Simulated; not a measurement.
# The band structure of TiO₂

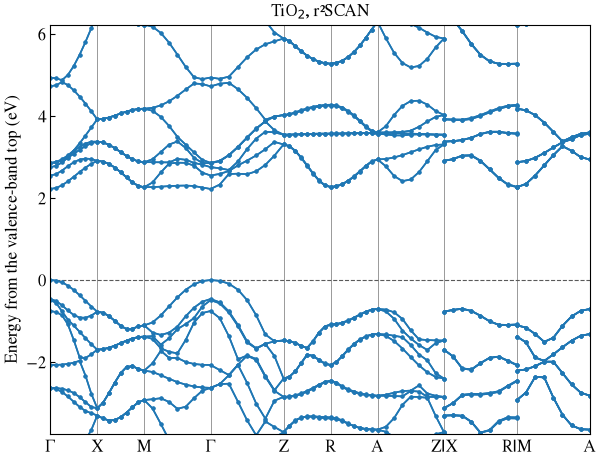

Rutile (TiO₂) (space group P4₂/mnm, No. 136), a = 4.592 Å and c = 2.957 Å. The plot shows bands calculated with the r²SCAN functional and spin–orbit coupling (a plane-wave cutoff of 500 eV and 6 × 6 × 10 k-points). Dots are the computed points. Zero is the top of the valence band.

Both band edges lie at Γ on this path. The smallest gap on the path, 2.22 eV, is a vertical one to within 0.01 eV.

```
point  highest filled (eV)  lowest empty (eV)  difference (eV)
    Γ                 0.00               2.22             2.22
    X                −0.77               2.91             3.68
    M                −1.11               2.26             3.37
    Z                −1.47               3.31             4.78
    R                −1.08               2.26             3.35
    A                −0.71               2.94             3.65
```

Measured cost of the runs behind these results (r2SCAN, spin-orbit, TiO2, 6 atoms, k-mesh 6×6×10, cutoff 500 eV), all on 4 threads of Arm Neoverse N1, shared host:

| run | dense mesh | wall time |
| --- | --- | --- |
| SCF | – | 55 s |
| SCF, dense-mesh levels and bands, from a saved state | 8×8×12 | 2.7 min |
